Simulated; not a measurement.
# LiVSi₂O₆: spin-wave dispersion

LiVSi₂O₆ in the monoclinic space group C2/c, a = 9.630 Å, b = 8.585 Å, c = 5.308 Å and β = 109.7°. Magnons computed with PBEsol with a Hubbard term (U − J = 3.2 eV on V, a chosen value on which the result depends), from exchange couplings between the atomic moments.

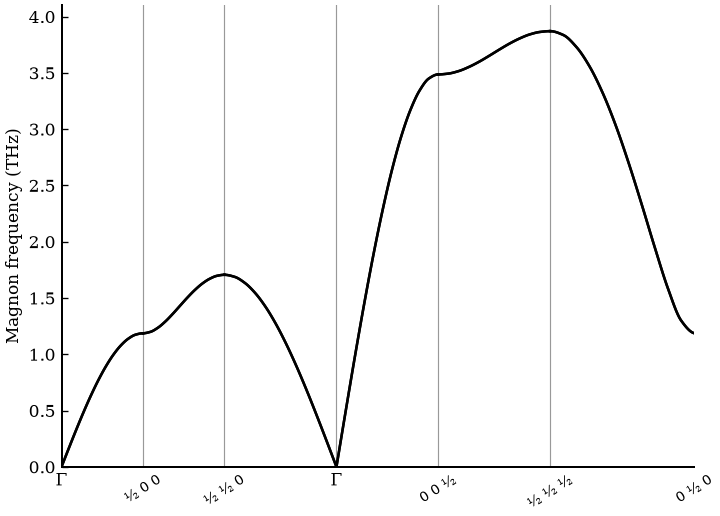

The order computed is antiferromagnetic, with moments of 1.48 μB on V. Of the magnetic orders that were compared for this material it has the lowest energy; the real crystal may still order differently. Two branches, one for each magnetic atom of the cell and coinciding, reach up to 3.87 THz, at (½, ½, ½). From Γ towards (½, 0, 0) the energy starts out roughly in proportion to the wavevector, as it should in an antiferromagnet. Points other than Γ are given in units of the reciprocal lattice vectors of the primitive cell, not of the conventional one whose lattice constants stand above. The calculation knows no magnetic anisotropy, which would open a small gap at Γ.

Cost of the run (SCF, exchange couplings and bands, from a saved state, PBEsol+U, spin-polarised, LiVSi2O6, 20 atoms, k-mesh 4×4×6, cutoff 420 eV): 18 s of wall time on 1 × NVIDIA GB200 (shared by up to 2 runs) with 32 threads of Arm Neoverse V2, shared host. The earlier runs whose files it reads are not counted.
